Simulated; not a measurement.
## Th3P4 (I-43d): phonons and vibrational spectra

Wanted: phonon frequencies of Th3P4 (I-43d) and what follows from them.

Program: an electronic-structure code. Level of theory: DFT PBEsol, scalar-relativistic, plane waves, PAW. Results are calculated unless marked as measured.

The database entry behind the starting cell is an old determination (1939), so it need not match the best structure at ambient conditions.

## (1) Starting point

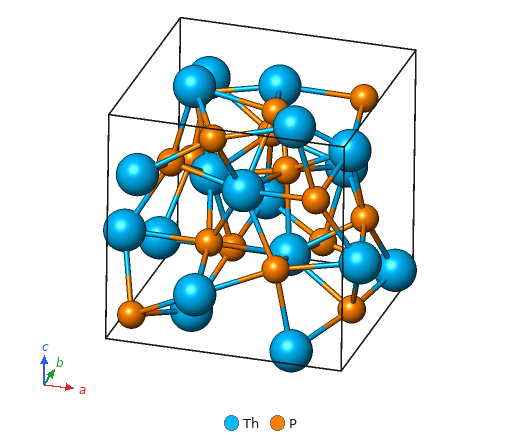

Start, viewed slightly off an axis; thorium blue, phosphorus orange. This picture shows the conventional cell, with its axes. Some periodic images of atoms are drawn too.

## (2) Bringing the structure to rest

The volume is held at the value of the starting cell, while the atoms and the shape relax as far as symmetry allows.

File input.yaml:

```yaml
crystal:
  lattice:
    - [-4.3, 4.3, 4.3]
    - [4.3, -4.3, 4.3]
    - [4.3, 4.3, -4.3]
  atoms:
    - { symbol: Th, position: [0.25, 0.625, 0.375] }
    - { symbol: Th, position: [0.375, 0.25, 0.625] }
    - { symbol: Th, position: [0.75, 0.875, 0.125] }
    - { symbol: Th, position: [0.125, 0.75, 0.875] }
    - { symbol: Th, position: [0.625, 0.375, 0.25] }
    - { symbol: Th, position: [0.875, 0.125, 0.75] }
    - { symbol: P, position: [0.166, 0.166, 0.166] }
    - { symbol: P, position: [0.834, 0.5, 0.0] }
    - { symbol: P, position: [0.5, 0.0, 0.334] }
    - { symbol: P, position: [0.0, 0.834, 0.5] }
    - { symbol: P, position: [0.334, 0.5, 0.0] }
    - { symbol: P, position: [0.666, 0.666, 0.666] }
    - { symbol: P, position: [0.0, 0.334, 0.5] }
    - { symbol: P, position: [0.5, 0.0, 0.834] }
kpoints:
  mp_grid: { grid: [6, 6, 6] }
hamiltonian:
  xc: pbesol
scf:
  occupations: { method: gaussian, width: 0.01 }
output:
  forces: true
  stress: true
  eigenvalues: true
relax:
  adjacent_minimum: "off"
  f_tol: 0.005
  max_steps: 80
```

Launch:

```bash
> dft run input.yaml --threads 5 --pin off --max-ram 40960MiB --backend cuda --events-out ev --progress --plain --runs-dir out
```

Numbers of over 12 decimals in the logs are rounded to 6 here.

The program printed:

```text
Warning: output.stress: scf.convergence.dr2_threshold = 2.5e-8 eV (the default of a walk held to its f_tol) is looser than the 1.4e-9 eV advised for a printed stress (1e-10 eV for each atom of the cell: 14). What an SCF threshold leaves in a stress goes as its square root, and in the free energy as the threshold itself, and one threshold admits the most on a small cell: [figures from the program's tests cut] Every so [...]
Engine: dft, x86_64-unknown-linux-gnu
Pseudopotentials: kind: paw
Pseudopotential: Th, paw, valence charge 12, recommended cutoff 420 eV (normal), Th.paw
Pseudopotential: P, paw, valence charge 5, recommended cutoff 420 eV (normal), P.paw
Functional definition: PBEsol
  exchange = pbesol_x
  correlation = pbesol_c
concurrent solve slots: 4 of 5 are kept, ahead of what memory takes: no pass of the eigensolver takes more rounds on 4
device memory: the entry about to start is reckoned to put 7.9 GiB on a device that reports 67.2 GiB free
GPU FFT provider: cuFFT
GPU libraries: cuBLAS 13.8.2, cuFFT 12.4.0, cuSOLVER 12.3.4
Crystal: 14 atoms, lattice volume = 318.028 Å³
Basis set: ecut = 420 eV, 6339 PW (Γ), exchange–correlation on 100×100×100 points (8 copies of the dense FFT grid, shifted against one another)
Bands: 70, of which v1, the nominal top of the filled ones, is band 56 counted from 1 (55 counted from 0)
Symmetry: 24 space group operations
Space group: I-43d (ITA 220), of the structure as read, at distance tolerance 6.8e-5 Å
k-points: 16 of 216 (time reversal used)
Non-local potential: Th, projectors of the file, l = 0: 3, l = 1: 2, l = 2: 2, l = 3: 3
Non-local potential: P, projectors of the file, l = 0: 2, l = 1: 2, l = 2: 2
PAW form: soft (Blöchl's): semilocal exchange-correlation on the pseudo side does not see the compensation charge
PAW frozen core: Th, regenerated for the run's functional, and the local potential with it (the file was generated under x = pbe(κ = 0.804, μ = 0.219515), c = pbe(β = 0.066725))
PAW frozen core: P, regenerated for the run's functional, and the local potential with it (the file was generated under x = pbe(κ = 0.804, μ = 0.219515), c = pbe(β = 0.066725))
PAW one-centre angular grid: Th, 590 points (default); XC on 64 Gauss nodes
PAW one-centre angular grid: P, 110 points (default); XC on 64 Gauss nodes
Initial density: superposition of atomic densities (neutral atoms: chi_scale 0, normalization atom), corrected by the library's trained network
Initial wavefunctions: pseudopotential atomic-orbital guess
GPU buffer pool allocated for 125000 grid points (all kernels)
GPU transforms: local potential and band sums: pruned to the plane-wave sphere, on 50×50×50
Functional: x = pbesol(κ = 0.804, μ = 0.123457), c = pbesol(β = 0.046)
SCF iter   1: F=—  HF=-84277.515471 eV  |F-HF|=—  |Δ(HF+E_count)|=         —  Δρ=6.66e-3  dr2=8.34e-2  ethr=1.77e-3  ⟨swp⟩=7.8  Hψ=5358  notcnv=0  defer=8
preconditioner: auto → Resta (q_TF=auto, 2.293 Å⁻¹)  ε∞=5.1  [insulator: Δε(μ)=0.104 eV  Ē_g=10.345 eV  σ=0.010 eV  W_gap=1.00  n_scr=54 (ndim 8)  ℏωp=20.8 eV  f_vac=0.000  D(μ)=0.00/eV (n_scr^D=0)  ε∞_Penn≈5.1]
SCF iter   2: F=—  HF=-84277.504153 eV  |F-HF|=—  |Δ(HF+E_count)|=   1.13e-2  Δρ=3.46e-3  dr2=1.66e-2  ethr=7.44e-5  ⟨swp⟩=3.4  Hψ=2064  notcnv=0  defer=144
SCF iter   3: F=—  HF=-84277.507010 eV  |F-HF|=—  |Δ(HF+E_count)|=   2.86e-3  Δρ=7.27e-4  dr2=9.20e-4  ethr=1.48e-5  ⟨swp⟩=3.1  Hψ=1926  notcnv=0  defer=144
SCF iter   4: F=—  HF=-84277.506860 eV  |F-HF|=—  |Δ(HF+E_count)|=   1.50e-4  Δρ=9.07e-5  dr2=1.88e-5  ethr=8.21e-7  ⟨swp⟩=2.0  Hψ=1346  notcnv=0  defer=144
SCF iter   5: F=—  HF=-84277.506924 eV  |F-HF|=—  |Δ(HF+E_count)|=   6.36e-5  Δρ=1.26e-5  dr2=5.60e-7  ethr=1.68e-8  ⟨swp⟩=2.3  Hψ=1714  notcnv=0  defer=144
SCF iter   6: F=-84277.506924 eV  HF=-84277.506924 eV  |F-HF|=5.08e-9  |Δ(HF+E_count)|=   2.70e-8  Δρ=2.33e-6  dr2=2.22e-8  ethr=5.00e-10  ⟨swp⟩=16.6  Hψ=6039  notcnv=0
SCF 1 converged in 6 iterations: F = -84277.506924 eV  dr2 = 2.22e-8
  greatest PAW one-centre occupation: 0.979 electrons in one spin orbital (limit 2), on the Th atom at site 5 (counted from 0), in its partial waves of l = 0
relax step   1: F+E_penalty+E_count = -84277.50692369 eV  Δ(F+E_penalty+E_count) = +0.000e0 eV  max|allowed force component| = 1.702e-1 eV/Å  Δτ_max = 0.0000 Å  (6 SCF iters, dr2 threshold 6.25e-7 eV, accepted)
concurrent solve slots: 4 of 5 are kept, ahead of what memory takes: no pass of the eigensolver takes more rounds on 4
device memory: the entry about to start is reckoned to put 7.8 GiB (of the 7.9 GiB reckoned in all, the device holds 0.1 GiB already) on a device that reports 64.3 GiB free
GPU FFT provider: cuFFT
GPU libraries: cuBLAS 13.8.2, cuFFT 12.4.0, cuSOLVER 12.3.4
Initial density: handed on by an earlier stage of this run
Initial wavefunctions: those handed on with the density
GPU buffer pool allocated for 125000 grid points (all kernels)
GPU transforms: local potential and band sums: pruned to the plane-wave sphere, on 50×50×50
iter 1 solved again at ethr=1.38e-4 eV; its pass at ethr=3.10e-3 eV (dr2=1.54e-1 eV) is discarded
SCF iter   1: F=—  HF=-84277.566151 eV  |F-HF|=—  |Δ(HF+E_count)|=         —  Δρ=5.22e-3  dr2=1.56e-1  ethr=1.38e-4  ⟨swp⟩=2.3  Hψ=3483  notcnv=0  defer=143
preconditioner: auto → Resta (q_TF=auto, 2.293 Å⁻¹)  ε∞=5.0  [insulator: Δε(μ)=0.159 eV  Ē_g=10.371 eV  σ=0.010 eV  W_gap=1.00  n_scr=54 (ndim 8)  ℏωp=20.8 eV  f_vac=0.000  D(μ)=0.00/eV (n_scr^D=0)  ε∞_Penn≈5.0]
SCF iter   2: F=—  HF=-84277.527902 eV  |F-HF|=—  |Δ(HF+E_count)|=   3.82e-2  Δρ=2.88e-3  dr2=4.03e-2  ethr=1.38e-4  ⟨swp⟩=2.2  Hψ=1474  notcnv=0  defer=143
SCF iter   3: F=—  HF=-84277.516586 eV  |F-HF|=—  |Δ(HF+E_count)|=   1.13e-2  Δρ=4.37e-4  dr2=3.99e-4  ethr=3.59e-5  ⟨swp⟩=2.5  Hψ=1534  notcnv=0  defer=143
SCF iter   4: F=—  HF=-84277.516659 eV  |F-HF|=—  |Δ(HF+E_count)|=   7.36e-5  Δρ=7.63e-5  dr2=3.51e-5  ethr=3.57e-7  ⟨swp⟩=2.1  Hψ=1555  notcnv=0  defer=143
SCF iter   5: F=-84277.516652 eV  HF=-84277.516652 eV  |F-HF|=4.23e-8  |Δ(HF+E_count)|=   7.23e-6  Δρ=1.89e-5  dr2=7.07e-7  ethr=1.62e-9  ⟨swp⟩=20.9  Hψ=8040  notcnv=0
SCF 2 converged in 5 iterations: F = -84277.516652 eV  dr2 = 7.07e-7
relax step   2: F+E_penalty+E_count = -84277.51665194 eV  Δ(F+E_penalty+E_count) = -9.728e-3 eV  max|allowed force component| = 1.476e-1 eV/Å  Δτ_max = 0.0954 Å  (5 SCF iters, dr2 threshold 1.81e-6 eV, accepted)
concurrent solve slots: 4 of 5 are kept, ahead of what memory takes: no pass of the eigensolver takes more rounds on 4
device memory: the entry about to start is reckoned to put 7.8 GiB (of the 7.9 GiB reckoned in all, the device holds 0.1 GiB already) on a device that reports 62.2 GiB free
GPU FFT provider: cuFFT
GPU libraries: cuBLAS 13.8.2, cuFFT 12.4.0, cuSOLVER 12.3.4
GPU buffer pool allocated for 125000 grid points (all kernels)
GPU transforms: local potential and band sums: pruned to the plane-wave sphere, on 50×50×50
SCF iter   1: F=—  HF=-84277.575351 eV  |F-HF|=—  |Δ(HF+E_count)|=         —  Δρ=2.42e-3  dr2=3.37e-2  ethr=2.92e-4  ⟨swp⟩=4.1  Hψ=2668  notcnv=0  defer=143
preconditioner: auto → Resta (q_TF=auto, 2.293 Å⁻¹)  ε∞=5.0  [insulator: Δε(μ)=0.171 eV  Ē_g=10.368 eV  σ=0.010 eV  W_gap=1.00  n_scr=54 (ndim 8)  ℏωp=20.8 eV  f_vac=0.000  D(μ)=0.00/eV (n_scr^D=0)  ε∞_Penn≈5.0]
SCF iter   2: F=—  HF=-84277.567292 eV  |F-HF|=—  |Δ(HF+E_count)|=   8.06e-3  Δρ=1.33e-3  dr2=8.54e-3  ethr=3.01e-5  ⟨swp⟩=3.0  Hψ=1829  notcnv=0  defer=143
SCF iter   3: F=—  HF=-84277.564462 eV  |F-HF|=—  |Δ(HF+E_count)|=   2.83e-3  Δρ=2.18e-4  dr2=1.21e-4  ethr=7.63e-6  ⟨swp⟩=2.0  Hψ=1450  notcnv=0  defer=143
SCF iter   4: F=—  HF=-84277.564258 eV  |F-HF|=—  |Δ(HF+E_count)|=   2.04e-4  Δρ=5.64e-5  dr2=1.58e-5  ethr=1.08e-7  ⟨swp⟩=2.0  Hψ=1489  notcnv=0  defer=143
SCF iter   5: F=-84277.564255 eV  HF=-84277.564255 eV  |F-HF|=4.70e-8  |Δ(HF+E_count)|=   3.04e-6  Δρ=8.86e-6  dr2=1.16e-7  ethr=1.22e-9  ⟨swp⟩=18.4  Hψ=6939  notcnv=0
SCF 3 converged in 5 iterations: F = -84277.564255 eV  dr2 = 1.16e-7
  greatest PAW one-centre occupation: 0.979 electrons in one spin orbital (limit 2), on the Th atom at site 2 (counted from 0), in its partial waves of l = 0
relax step   3: F+E_penalty+E_count = -84277.56425464 eV  Δ(F+E_penalty+E_count) = -4.760e-2 eV  max|allowed force component| = 7.825e-3 eV/Å  Δτ_max = 0.0437 Å  (5 SCF iters, dr2 threshold 1.36e-6 eV, accepted)
concurrent solve slots: 4 of 5 are kept, ahead of what memory takes: no pass of the eigensolver takes more rounds on 4
device memory: the entry about to start is reckoned to put 7.8 GiB (of the 7.9 GiB reckoned in all, the device holds 0.1 GiB already) on a device that reports 62.1 GiB free
GPU FFT provider: cuFFT
GPU libraries: cuBLAS 13.8.2, cuFFT 12.4.0, cuSOLVER 12.3.4
GPU buffer pool allocated for 125000 grid points (all kernels)
GPU transforms: local potential and band sums: pruned to the plane-wave sphere, on 50×50×50
SCF iter   1: F=—  HF=-84277.565099 eV  |F-HF|=—  |Δ(HF+E_count)|=         —  Δρ=1.35e-4  dr2=1.04e-4  ethr=9.53e-7  ⟨swp⟩=3.0  Hψ=2245  notcnv=0  defer=143
preconditioner: auto → Resta (q_TF=auto, 2.293 Å⁻¹)  ε∞=5.0  [insulator: Δε(μ)=0.168 eV  Ē_g=10.363 eV  σ=0.010 eV  W_gap=1.00  n_scr=54 (ndim 8)  ℏωp=20.8 eV  f_vac=0.000  D(μ)=0.00/eV (n_scr^D=0)  ε∞_Penn≈5.0]
SCF iter   2: F=—  HF=-84277.565077 eV  |F-HF|=—  |Δ(HF+E_count)|=   2.23e-5  Δρ=7.39e-5  dr2=2.70e-5  ethr=9.27e-8  ⟨swp⟩=2.0  Hψ=1708  notcnv=0  defer=143
SCF iter   3: F=—  HF=-84277.565086 eV  |F-HF|=—  |Δ(HF+E_count)|=   8.72e-6  Δρ=1.18e-5  dr2=2.96e-7  ethr=2.41e-8  ⟨swp⟩=2.1  Hψ=1399  notcnv=0  defer=143
SCF iter   4: F=—  HF=-84277.564382 eV  |F-HF|=—  |Δ(HF+E_count)|=   7.03e-4  Δρ=2.39e-6  dr2=3.50e-8  ethr=2.23e-11  ⟨swp⟩=13.5  Hψ=5793  notcnv=0
SCF iter   5: F=-84277.564382 eV  HF=-84277.564382 eV  |F-HF|=2.91e-11  |Δ(HF+E_count)|=   9.07e-9  Δρ=4.83e-7  dr2=4.35e-10  ethr=2.23e-11  ⟨swp⟩=4.1  Hψ=3493  notcnv=0
SCF 4 converged in 5 iterations: F = -84277.564382 eV  dr2 = 4.35e-10
relax step   4: F+E_penalty+E_count = -84277.56438244 eV  Δ(F+E_penalty+E_count) = -1.278e-4 eV  max|allowed force component| = 3.410e-4 eV/Å  Δτ_max = 0.0025 Å  (5 SCF iters, accepted)
SCF converged after 5 iterations
Free energy (F): -84277.564382 eV
Harris-Foulkes:  -84277.564382 eV  (|F-HF|=2.91e-11)
Internal energy: -84277.564382 eV  (E = F + TS)
E sigma→0 (E₀):  -84277.564382 eV
Fermi energy:    12.642704 eV
--- Per-component energies (eV) ---
  E_band       = 83.518642
  E_kinetic    = 1921.839743
  E_local      = -2303.610745  (includes V_loc(G=0)·N_el)
  E_nonlocal   = 1232.147494
  E_hartree    = 572.134773
  E_xc         = -2813.812100
  E_vxc        = -1564.931976  (∫ρ·V_xc dr)
  E_paw        = -75675.970665  (= ΣΔE_a)
  E_vpaw       = -346.195685  (= ΣTr[D̂ρ^β])
  E_aug_tail   = 0.000020  (compensation charges beyond the density's cutoff)
  E_ewald      = -7211.485643
  E_core_change = 1.192740  (= ΣΔE_core)
  E_smearing   = -0.000000  (= −TS)
  E_closure    = 0.000000  (closes the sum)
  Σ components = -84277.564382   (vs F -84277.564382, Δ=0.00e0)
--- Forces (eV/Å), atoms counted from 1 ---
  atom   1  Th     0.00000000     0.00000000    -0.00000000
  atom   2  Th     0.00000000    -0.00000000     0.00000000
  atom   3  Th     0.00000000     0.00000000    -0.00000000
  atom   4  Th    -0.00000000     0.00000000    -0.00000000
  atom   5  Th     0.00000000    -0.00000000     0.00000000
  atom   6  Th     0.00000000     0.00000000    -0.00000000
  atom   7  P     -0.00034101    -0.00034101    -0.00034101
  atom   8  P     -0.00034101     0.00034101     0.00034101
  atom   9  P      0.00034101     0.00034101    -0.00034101
  atom  10  P      0.00034101    -0.00034101     0.00034101
  atom  11  P     -0.00034101     0.00034101     0.00034101
  atom  12  P     -0.00034101    -0.00034101    -0.00034101
  atom  13  P      0.00034101    -0.00034101     0.00034101
  atom  14  P      0.00034101     0.00034101    -0.00034101
  max |Σ_I F_I| component: 1.64e-16 eV/Å
--- Stress (GPa, compression-positive) ---
       -1.982341       0.000000       0.000000
        0.000000      -1.982341       0.000000
        0.000000       0.000000      -1.982341
  P = ⅓ Tr σ = -1.9823 GPa (-19.823 kbar)
--- Band table (eV; the first three rows and the last of 16) ---
  k-point 0: bands = [... 52 lower, 11.9665, 12.2985, 12.2985, 12.2985, 12.7262, 12.7262, 13.4005, 13.4005, ... 10 higher]
  k-point 1: bands = [... 52 lower, 11.9397, 12.1648, 12.2037, 12.4427, 12.9985, 13.0785, 13.3691, 13.4254, ... 10 higher]
  k-point 2: bands = [... 52 lower, 11.7991, 11.8374, 12.0966, 12.4941, 13.2805, 13.4940, 13.6478, 13.7766, ... 10 higher]
  k-point 15: bands = [... 52 lower, 12.5566, 12.5566, 12.5566, 12.5566, 14.1754, 14.1754, 14.1754, 14.1754, ... 10 higher]
--- Relaxed structure (4 steps of the walk, 4 accepted, 0 SCFs on fresh bases) ---
  F+E_penalty+E_count = -84277.56438244 eV   max|allowed force component| = 3.410e-4 eV/Å
  atoms:
    - { symbol: Th, position: [0.250000, 0.625, 0.375000] }
    - { symbol: Th, position: [0.375000, 0.250000, 0.625] }
    - { symbol: Th, position: [0.750000, 0.875000, 0.125000] }
    - { symbol: Th, position: [0.125000, 0.750000, 0.875000] }
    - { symbol: Th, position: [0.625, 0.375000, 0.250000] }
    - { symbol: Th, position: [0.875000, 0.125000, 0.750000] }
    - { symbol: P, position: [0.159394, 0.159394, 0.159394] }
    - { symbol: P, position: [0.840606, 0.5, 0.0] }
    - { symbol: P, position: [0.5, 0.0, 0.340606] }
    - { symbol: P, position: [0.0, 0.840606, 0.5] }
    - { symbol: P, position: [0.340606, 0.5, 0.0] }
    - { symbol: P, position: [0.659394, 0.659394, 0.659394] }
    - { symbol: P, position: [0.0, 0.340606, 0.5] }
    - { symbol: P, position: [0.5, 0.0, 0.840606] }
```

It took 8 s on 1 × NVIDIA H100 80GB HBM3 with 5 threads of AMD EPYC 7R13 (Zen 3), shared host; peak memory 1.1 GiB.

Relaxation path:

| step | energy less that of the first step (eV) | largest force component (eV/Å) |
| --- | --- | --- |
| 1 | 0.0000 | 0.1702 |
| 2 | -0.0097 | 0.1476 |
| 3 | -0.0573 | 0.0078 |
| 4 | -0.0575 | 0.0003 |

Forces are held to the 24 operations that the run works with; a distortion that breaks them can't arise in this run.

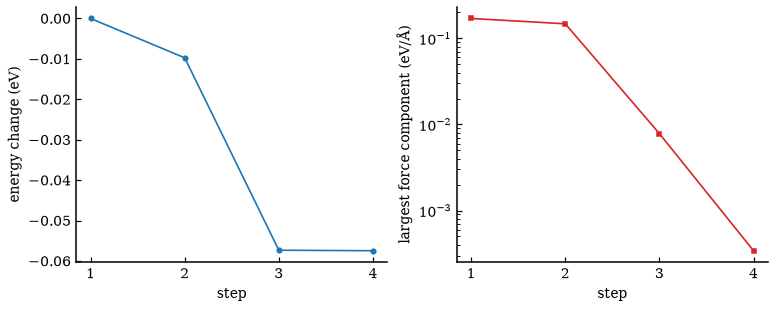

Energy and largest force along the relaxation.

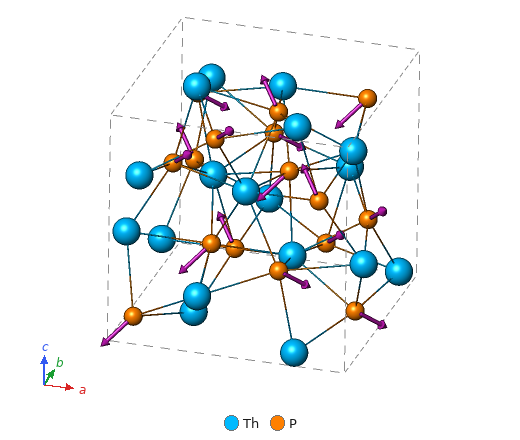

Displacements in the relaxation, exaggerated; the longest in the cell stands for 0.05 Å. Some periodic images of atoms are drawn too.

The atoms that moved most (Å):

| atom | dx | dy | dz | length |
| --- | --- | --- | --- | --- |
| P8 | -0.028 | 0.028 | 0.028 | 0.049 |
| P14 | 0.028 | 0.028 | -0.028 | 0.049 |
| P12 | -0.028 | -0.028 | -0.028 | 0.049 |
| P10 | 0.028 | -0.028 | 0.028 | 0.049 |
| P7 | -0.028 | -0.028 | -0.028 | 0.049 |
| P9 | 0.028 | 0.028 | -0.028 | 0.049 |
| P13 | 0.028 | -0.028 | 0.028 | 0.049 |
| P11 | -0.028 | 0.028 | 0.028 | 0.049 |

Final coordinates:

```cif
data_structure
_symmetry_space_group_name_H-M 'P 1'
_symmetry_Int_Tables_number 1
_cell_length_a 7.4478
_cell_length_b 7.4478
_cell_length_c 7.4478
_cell_angle_alpha 109.471
_cell_angle_beta 109.471
_cell_angle_gamma 109.471
_cell_volume 318.03
loop_
_atom_site_label
_atom_site_type_symbol
_atom_site_fract_x
_atom_site_fract_y
_atom_site_fract_z
_atom_site_occupancy
Th1 Th 0.25000 0.62500 0.37500 1
Th2 Th 0.37500 0.25000 0.62500 1
Th3 Th 0.75000 0.87500 0.12500 1
Th4 Th 0.12500 0.75000 0.87500 1
Th5 Th 0.62500 0.37500 0.25000 1
Th6 Th 0.87500 0.12500 0.75000 1
P7 P 0.15939 0.15939 0.15939 1
P8 P 0.84061 0.50000 0.00000 1
P9 P 0.50000 0.00000 0.34061 1
P10 P 0.00000 0.84061 0.50000 1
P11 P 0.34061 0.50000 0.00000 1
P12 P 0.65939 0.65939 0.65939 1
P13 P 0.00000 0.34061 0.50000 1
P14 P 0.50000 0.00000 0.84061 1
```

This step gave:

```yaml
pressure: -1.982 GPa
gap_on_the_k_mesh: 0.1681 eV
volume_per_atom: 22.72 Å³
direct_gap_on_mesh: 0.4277 eV
```

The relaxation ends 4.1 meV an atom lower, with a largest force component of 3.4e-4 eV/Å.

## (3) Relaxing to small forces for the phonons

At the same fixed volume the relaxation is repeated with tight tolerances, on the k mesh and occupations of the phonon run that follows.

File input.yaml:

```yaml
crystal:
  lattice:
    - [-4.3, 4.3, 4.3]
    - [4.3, -4.3, 4.3]
    - [4.3, 4.3, -4.3]
  atoms:
    - { symbol: Th, position: [0.25, 0.625, 0.375] }
    - { symbol: Th, position: [0.375, 0.25, 0.625] }
    - { symbol: Th, position: [0.75, 0.875, 0.125] }
    - { symbol: Th, position: [0.125, 0.75, 0.875] }
    - { symbol: Th, position: [0.625, 0.375, 0.25] }
    - { symbol: Th, position: [0.875, 0.125, 0.75] }
    - { symbol: P, position: [0.1593944175, 0.1593944175, 0.1593944175] }
    - { symbol: P, position: [0.8406055825, 0.5, 0.0] }
    - { symbol: P, position: [0.5, 0.0, 0.3406055825] }
    - { symbol: P, position: [0.0, 0.8406055825, 0.5] }
    - { symbol: P, position: [0.3406055825, 0.5, 0.0] }
    - { symbol: P, position: [0.6593944175, 0.6593944175, 0.6593944175] }
    - { symbol: P, position: [0.0, 0.3406055825, 0.5] }
    - { symbol: P, position: [0.5, 0.0, 0.8406055825] }
kpoints:
  mp_grid: { grid: [6, 6, 6] }
hamiltonian:
  xc: pbesol
scf:
  occupations: { method: gaussian, width: 0.01 }
output:
  forces: true
  stress: true
  eigenvalues: true
relax:
  adjacent_minimum: "off"
  f_tol: 0.001
  max_steps: 60
```

The program printed:

```text
[...]
GPU FFT provider: cuFFT
GPU libraries: cuBLAS 13.8.2, cuFFT 12.4.0, cuSOLVER 12.3.4
Crystal: 14 atoms, lattice volume = 318.028 Å³
Basis set: ecut = 420 eV, 6339 PW (Γ), exchange–correlation on 100×100×100 points (8 copies of the dense FFT grid, shifted against one another)
Bands: 70, of which v1, the nominal top of the filled ones, is band 56 counted from 1 (55 counted from 0)
[...]
- { symbol: P, position: [0.1593944175, 0.1593944175, 0.1593944175] }
    - { symbol: P, position: [0.840606, 0.5, 0.0] }
    - { symbol: P, position: [0.5, 0.0, 0.340606] }
    - { symbol: P, position: [0.0, 0.840606, 0.5] }
    - { symbol: P, position: [0.340606, 0.5, 0.0] }
    - { symbol: P, position: [0.6593944175, 0.6593944175, 0.6593944175] }
    - { symbol: P, position: [0.0, 0.340606, 0.5] }
    - { symbol: P, position: [0.5, 0.0, 0.840606] }
[key lines of the parts left out:]
SCF converged after 3 iterations
Free energy (F): -84277.564382 eV
Fermi energy:    12.642704 eV
P = ⅓ Tr σ = -1.9823 GPa (-19.823 kbar)
```

Elapsed: 3.6 s, on 1 × NVIDIA H100 80GB HBM3 with 5 threads; peak memory 1.1 GiB; 6 s of CPU time.

Hardly anything moved in the relaxation; the energy changed by under 0.2 meV an atom.

The largest force component left is 0.34 meV/Å. The volume is held at 22.72 Å³/atom, so a pressure of -1.98 GPa remains at this level.

(Part 1 of 3 ends here.)

[Logs are printed without paths, hosts, clocks, repeated set-up lines and the standing remarks that a program may print on its own settings, such as how far it seeks lower states.]

[Hosts, paths, dates, database ids (printed as entryN), source tags and the programs' standing remarks are cut or masked in the printed files.]
